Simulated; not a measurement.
**Single-point calculation of C$_{12}$H (charge +1)**

The run: single-point calculation of C$_{12}$H (defect cell, 13 atoms in the cell, total charge +1). Method and program: DFT PBE, scalar-relativistic, plane waves, PAW, PAW set soft_1, no spin polarisation.

The structure derives from an entry of the Crystallography Open Database. Figures and captions count atoms from 1; the log counts them from 0 in places.

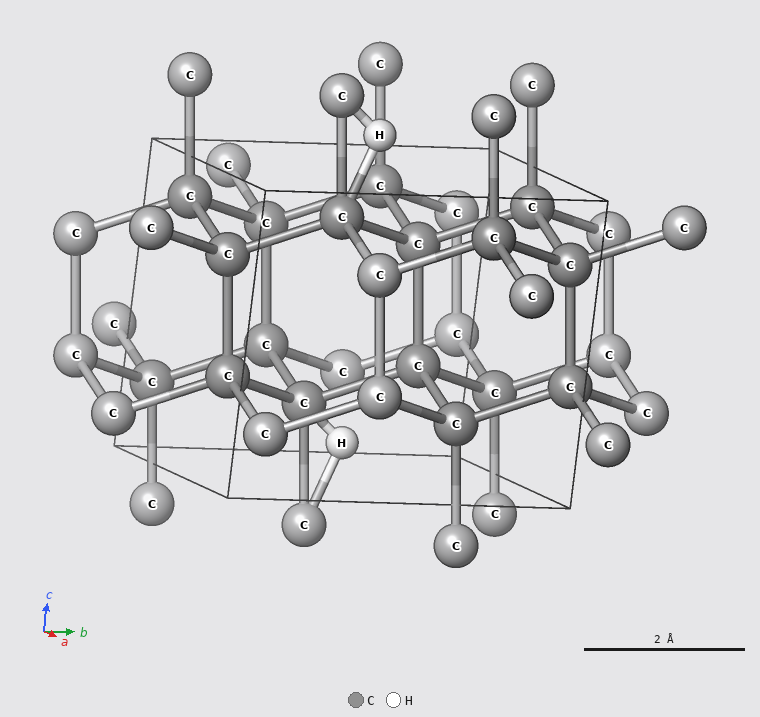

Fig. 1: The structure as given in the input (ball-and-stick view of the cell of the calculation, seen slightly off an axis; neighbours outside the cell are drawn fainter).

## Input
```yaml
crystal:
  lattice:
    - [-3.5715485858, -1.7857742929, -1.7857742929]
    - [-1.7857742929, -3.5715485858, 1.7857742929]
    - [-3.5715485858, 1.7857742929, 1.7857742929]
  atoms:
    - { symbol: C, position: [0.9166666667, 0.6666666667, 0.25] }
    - { symbol: C, position: [0.5833333333, 0.3333333333, 0.25] }
    - { symbol: C, position: [0.25, 0.0, 0.25] }
    - { symbol: C, position: [0.0833333333, 0.3333333333, 0.75] }
    - { symbol: C, position: [0.75, 0.0, 0.75] }
    - { symbol: C, position: [0.4166666667, 0.6666666667, 0.75] }
    - { symbol: C, position: [0.5416666667, 0.6666666667, 0.375] }
    - { symbol: C, position: [0.2083333333, 0.3333333333, 0.375] }
    - { symbol: C, position: [0.875, 0.0, 0.375] }
    - { symbol: C, position: [0.7083333333, 0.3333333333, 0.875] }
    - { symbol: C, position: [0.375, 0.0, 0.875] }
    - { symbol: C, position: [0.0416666667, 0.6666666667, 0.875] }
    - { symbol: H, position: [0.5833333333, 0.4583333333, 0.125] }
total_charge: 1
basis:
  ecutwfc: 420
kpoints:
  mp_grid: { grid: [6, 6, 6] }
hamiltonian:
  xc: pbe
  pseudopotentials: { kind: paw, paw: { folder: soft_1 } }
scf:
  occupations: { method: gaussian, width: 0.05 }
output:
  forces: true
  stress: true
  eigenvalues: true
  write_density: true
  write_potential: true
  elf: true
  volumetric_format: npy
```

Launch command:
```bash
dft run input.yaml --threads 4 --pin off --max-ram 8192MiB --backend cpu --events-out ev --progress --plain --runs-dir out
```

## Output
```
Engine: dft, aarch64-unknown-linux-gnu
Pseudopotentials: kind: paw
Pseudopotential: C, paw, valence charge 4, recommended cutoff 420 eV (normal), [file]
Pseudopotential: H, paw, valence charge 1, recommended cutoff 420 eV (normal), [file]
Functional definition: PBE
  parameter kappa = 0.804
  parameter beta = 0.06672455060314922
  exchange = pbe_x(kappa = kappa, mu = beta*pi^2/3)
  correlation = pbe_c(beta = beta)
Crystal: 13 atoms, lattice volume = 68.338 Å³
Basis set: ecut = 420 eV, 1341 PW (Γ), exchange–correlation on 60×60×60 points (8 copies of the dense FFT grid, shifted against one another)
Bands: 37, of which v1, the nominal top of the filled ones, is band 24 counted from 1 (23 counted from 0)
Symmetry: 1 space group operations
Space group: P1 (ITA 1), of the structure as read, at distance tolerance 4.1e-5 Å
k-points: 112 of 216 (time reversal used)
Non-local potential: C, projectors of the file, l = 0: 2, l = 1: 2, l = 2: 1
Non-local potential: H, projectors of the file, l = 0: 2, l = 1: 1
PAW form: soft (Blöchl's): semilocal exchange-correlation on the pseudo side does not see the compensation charge
PAW one-centre angular grid: C, 110 points (default); XC on 64 Gauss nodes
PAW one-centre angular grid: H, 110 points (default); XC on 64 Gauss nodes
Initial density: superposition of atomic densities (chi_scale 0.1, normalization cell, long waves kept (reshape's long-wave potential 0.03 eV rms))
Initial wavefunctions: pseudopotential atomic-orbital guess
Functional: x = pbe(κ = 0.804, μ = 0.2195149727645171), c = pbe(β = 0.06672455060314922)
SCF iter   1: F=—  HF=-3033.592760 eV  |F-HF|=—  |Δ(HF+E_count)|=         —  Δρ=1.69e-1  dr2=1.33e1  ethr=3.10e-3  ⟨swp⟩=6.0  Hψ=18867  notcnv=0  defer=236
preconditioner: auto → none  [insulator: Δε(μ)=3.845 eV  Ē_g=17.379 eV  σ=0.050 eV  W_gap=1.00  n_scr=16 (ndim 8)  ℏωp=31.1 eV  f_vac=0.000  D(μ)=0.00/eV (n_scr^D=0)  ε∞_Penn≈4.2]
SCF iter   2: F=—  HF=-3029.352948 eV  |F-HF|=—  |Δ(HF+E_count)|=    4.24e0  Δρ=6.90e-2  dr2=2.07e0  ethr=3.10e-3  ⟨swp⟩=3.0  Hψ=9018  notcnv=0  defer=806
SCF iter   3: F=—  HF=-3028.755326 eV  |F-HF|=—  |Δ(HF+E_count)|=   5.98e-1  Δρ=6.23e-3  dr2=1.06e-2  ethr=3.10e-3  ⟨swp⟩=2.1  Hψ=6689  notcnv=0  defer=806
SCF iter   4: F=—  HF=-3028.758622 eV  |F-HF|=—  |Δ(HF+E_count)|=   3.30e-3  Δρ=1.05e-3  dr2=7.12e-4  ethr=2.20e-5  ⟨swp⟩=2.2  Hψ=6070  notcnv=0  defer=806
SCF iter   5: F=—  HF=-3028.758629 eV  |F-HF|=—  |Δ(HF+E_count)|=   7.42e-6  Δρ=2.48e-4  dr2=3.23e-5  ethr=1.48e-6  ⟨swp⟩=2.0  Hψ=5944  notcnv=0  defer=806
SCF iter   6: F=—  HF=-3028.758633 eV  |F-HF|=—  |Δ(HF+E_count)|=   3.47e-6  Δρ=7.01e-5  dr2=1.03e-6  ethr=6.73e-8  ⟨swp⟩=2.0  Hψ=6285  notcnv=0  defer=806
SCF iter   7: F=-3028.758635 eV  HF=-3028.758635 eV  |F-HF|=7.72e-9  |Δ(HF+E_count)|=   1.75e-6  Δρ=1.34e-5  dr2=8.73e-8  ethr=2.08e-10  ⟨swp⟩=17.6  Hψ=35963  notcnv=0
SCF 1 converged in 7 iterations: F = -3028.758635 eV  dr2 = 8.73e-8
  greatest PAW one-centre occupation: 0.693 electrons in one spin orbital (limit 2), on the C atom at site 1 (counted from 0), in its partial waves of l = 0
SCF converged after 7 iterations
Free energy (F): -3028.758635 eV
Harris-Foulkes:  -3028.758635 eV  (|F-HF|=7.72e-9)
Internal energy: -3028.758635 eV  (E = F + TS)
E sigma→0 (E₀):  -3028.758635 eV
Fermi energy:    15.106312 eV
--- Per-component energies (eV) ---
  E_band       = 196.064700
  E_kinetic    = 1083.882825
  E_local      = -696.369912  (includes V_loc(G=0)·N_el)
  E_nonlocal   = 277.171868
  E_hartree    = 166.290146
  E_xc         = -572.713077
  E_vxc        = -707.243697  (∫ρ·V_xc dr)
  E_paw        = -1200.854718  (= ΣΔE_a)
  E_vpaw       = -93.953239  (= ΣTr[D̂ρ^β])
  E_aug_tail   = -0.001768  (compensation charges beyond the density's cutoff)
  E_ewald      = -2086.163996
  E_smearing   = -0.000000  (= −TS)
  E_closure    = 0.000000  (closes the sum)
  E_deformation_potential = 21.936820  (in the stress; not in F)
  Σ components = -3028.758635   (vs F -3028.758635, Δ=0.00e0)
--- Forces (eV/Å), atoms counted from 1 ---
  atom   1  C      0.19988782    -0.01720578    -0.13292438
  atom   2  C    -15.13481615    45.88949309     1.29794261
  atom   3  C      0.18194741    -0.02783963    -0.04439800
  atom   4  C     -0.65293168     0.01770802    -0.02521859
  atom   5  C     -0.00532243     0.52175749     0.45924890
  atom   6  C      0.41783276     0.17871153     0.25023356
  atom   7  C     -2.32713585    -0.67785997     1.73413768
  atom   8  C      0.44255490     0.27361254     0.33347231
  atom   9  C     -0.44777099    -0.45547920    -0.34350846
  atom  10  C      4.21942289    -2.34176081    -5.15594033
  atom  11  C      0.06801276    -0.21132649    -0.06010288
  atom  12  C      0.05941000    -0.13742243    -0.05575790
  atom  13  H     12.97887429   -43.01223535     1.74275700
  max |Σ_I F_I| component: 1.53e-4 eV/Å
--- Stress (GPa, compression-positive) ---
       30.755303     -23.504409      -7.955943
      -23.504412      83.873195       2.208700
       -7.955946       2.208705      24.918698
  P = ⅓ Tr σ = 46.5157 GPa (465.157 kbar)
--- Band table (eV; the first three rows and the last of 112) ---
  k-point 0: bands = ["-9.5017", "-5.0617", "-2.2659", "-0.7151", "-0.3616", "-0.2007", "0.0756", "1.4817", "1.9440", "2.1419", "2.6359", "3.4222", "4.0724", "5.3581", "5.7073", "6.3544", "7.4645", "8.3072", "8.9757", "10.2802", "10.5478", "12.9380", "13.2250", "13.4107", "17.5803", "18.6396", "18.8130", "19.4913", "20.0057", "21.1113", "21.7025", "21.8381", "22.0901", "22.2697", "22.5875", "23.5577", "25.5285"]
  k-point 1: bands = ["-9.3873", "-5.2744", "-2.8773", "-0.6773", "-0.4021", "-0.2262", "1.0669", "1.6473", "1.9152", "2.1005", "2.3471", "4.1150", "4.5802", "4.8436", "4.9221", "6.7562", "8.0814", "8.2623", "8.5074", "10.3632", "10.6716", "11.8598", "12.8807", "13.0787", "17.8110", "19.1279", "19.3776", "20.0826", "20.3189", "20.5596", "20.8399", "21.7082", "21.7872", "22.0077", "23.8665", "25.0785", "25.2167"]
  k-point 2: bands = ["-9.1119", "-5.8289", "-3.4063", "-0.6348", "-0.4605", "-0.2259", "1.1127", "1.7360", "2.4061", "2.5943", "3.1273", "4.0461", "4.1277", "5.4381", "5.6839", "6.3192", "7.5907", "8.3326", "8.7666", "9.6271", "10.7066", "11.0294", "12.1963", "12.3727", "17.9060", "19.4251", "20.0965", "20.2884", "20.6008", "21.2516", "21.6105", "21.7645", "22.0250", "22.2180", "22.7486", "23.5317", "25.5560"]
  k-point 111: bands = ["-8.5887", "-5.1658", "-3.9687", "-3.0179", "-2.3046", "-0.2156", "0.2079", "0.6145", "2.9754", "4.6952", "5.2474", "5.8590", "6.1312", "6.3782", "6.8587", "7.1879", "8.3285", "8.5557", "8.9298", "9.7851", "9.8328", "10.0625", "10.5629", "10.6428", "17.4609", "17.9985", "18.5083", "19.5176", "19.6958", "21.0221", "21.6589", "21.7916", "22.1061", "23.1826", "23.3792", "23.7388", "23.9914"]
```

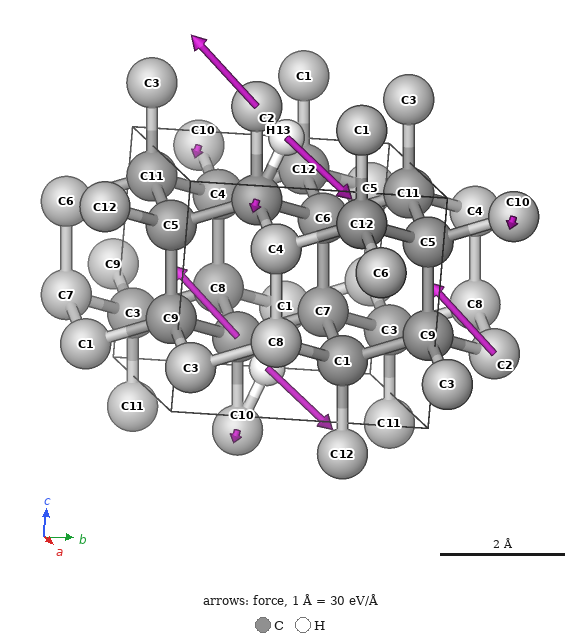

Fig. 2: Forces on the atoms as pink arrows (ball-and-stick view of the cell of the calculation, seen slightly off an axis; neighbours outside the cell are drawn fainter; atoms are numbered from 1 in the order of the input); the smallest are left out. The largest act on C2 (48.34 eV/Å); H13 (44.96 eV/Å). The geometry is not a stationary point of this energy.

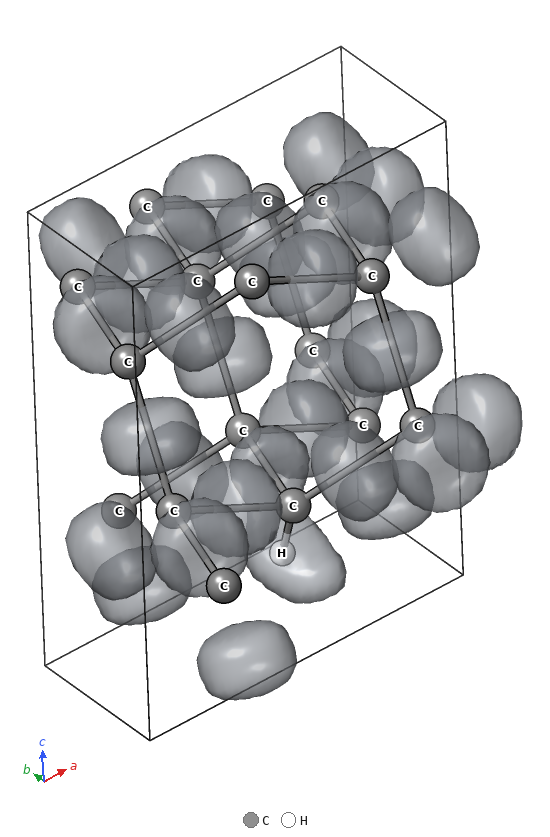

Fig. 3: Isosurface of the ELF at 0.75 (grey), seen slightly off an axis. Only the valence region is drawn (cores and ρ < 0.01 e/Å³ removed). Sticks mark near contacts. The outline is the calculation cell. Along the contacts the grid gives the following. C–H (0.71 Å): the ELF climbs to about 0.95 towards the hydrogen, as it does in any bond to H. C–C (1.55 Å): the ELF peaks at about 0.95 between the atoms, as expected for localised, shared-pair bonding. Core electrons are frozen (PAW), so the fields are smoothed inside the atomic spheres.

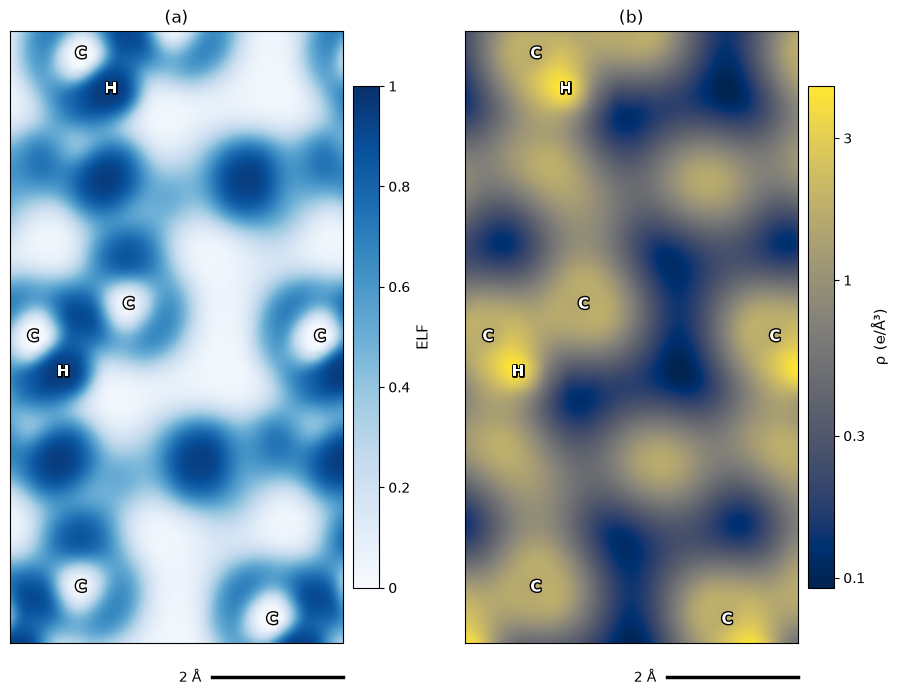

Fig. 4: (a) ELF; (b) valence charge density (pseudo) on the (100) plane of the calculation cell. Atoms in the plane: C and H. C–H (0.71 Å): ρ is about 3.3 e/Å³ halfway; the ELF climbs to about 0.95 towards the hydrogen. Away from the nuclei the density in this plane falls to 0.09 e/Å³ at its lowest.

## Results in brief

- outcome: converged
- electrons treated: 48
- free energy: −3028.7586 eV
- Fermi energy: 15.106 eV
- gap on the k-point mesh: 3.39 eV
- pressure: 46.52 GPa
- largest force (length of the vector): 48.338 eV/Å
- hardware: 4 threads of Arm Neoverse N1, 98 GiB of memory available, shared host
- wall time: 19 s (CPU time 71 s)
- peak memory: 0.49 GiB
